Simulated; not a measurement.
# CdS: vibrational heat capacity

Hawleyite (CdS), cubic, space group F4̄3m (No. 216); a = 5.757 Å. The phonons behind the curve were computed with LDA from force constants that density-functional perturbation theory gave on 4 × 4 × 4 wavevectors, at the computed lattice constants.

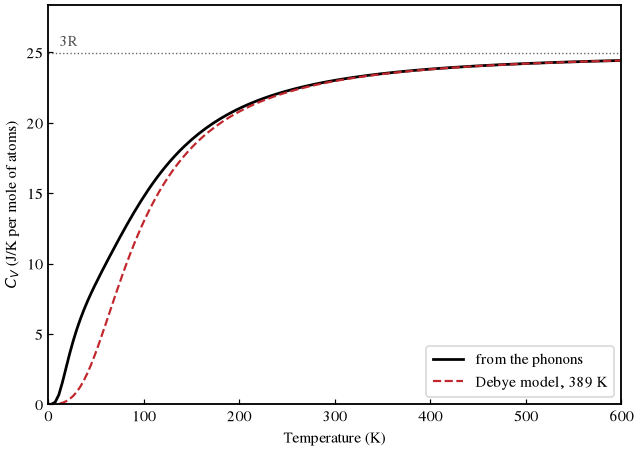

At 300 K the heat capacity is 23.0 J/K per mole of atoms, 92 % of the classical 3R = 24.9. Half of 3R is reached at 80 K and 90 % at 260 K. The highest phonon frequency is 307 cm⁻¹, which corresponds to 441 K: far below that temperature the stiffest modes are hardly excited. The dashed line is a Debye model with 389 K, taken from the second moment of the spectrum. It departs most near 41 K, where it is 5.1 J/K lower than the sum over the computed modes. All of this is harmonic, at constant volume.

Run time: 4.9 min on 4 threads of Arm Neoverse V1, shared host (DFPT phonons, LDA, CdS, 2 atoms, k-mesh 12×12×12, cutoff 420 eV, q-mesh 4×4×4).
